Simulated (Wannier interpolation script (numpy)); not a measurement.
# The intrinsic spin Hall effect of ZnPt

ZnPt (space group P4/mmm, No. 123); a = 2.864 Å and c = 3.510 Å. Bands with spin–orbit coupling from PBE in the unnamed code were turned into Wannier functions on 5 × 5 × 4 k-points and interpolated to 75 × 75 × 60 for the sum, with Fermi occupations at 100 K. Here σ^z_xy means spin along z carried along x by a field along y, in units of (ħ/e) S/cm; papers that use ħ/2e print twice the number. Here x lies along a and z along c.

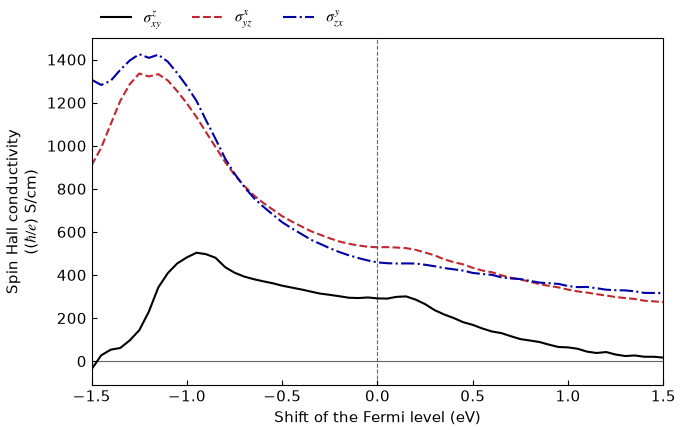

The component σ^z_xy of the neutral crystal, at zero shift, is 291 (ħ/e) S/cm. Moving the Fermi level by 0.1 eV either way leaves it at 290 to 298 (ħ/e) S/cm. σ^z_xy changes sign at about −1.45 eV. σ^z_xy lies farthest from zero at −0.95 eV, with 503 (ħ/e) S/cm. Quantum ESPRESSO, with its own potentials, gives 281 (ħ/e) S/cm for the same cell (σ^z_xy). Small kinks in the curve can come from the finite mesh. The other components shown are σ^x_yz = 528 and σ^y_zx = 458 (ħ/e) S/cm at the Fermi level, so the response depends on how spin and current lie to the crystal axes. Moving along the axis means filling or emptying the same bands, so it only hints at what an alloy would do. Only the intrinsic part is computed, which comes from the bands of the perfect crystal; scattering at impurities adds to it in experiment.

Measured cost: 65 s on 4 threads of Intel Xeon Platinum 8488C (Sapphire Rapids), shared host (Wannier interpolation script, sums over meshes up to 75×75×60, PBE, spin-orbit, ZnPt, 2 atoms, k-mesh 5×5×4, cutoff 420 eV). The earlier runs whose files it reads are not counted.
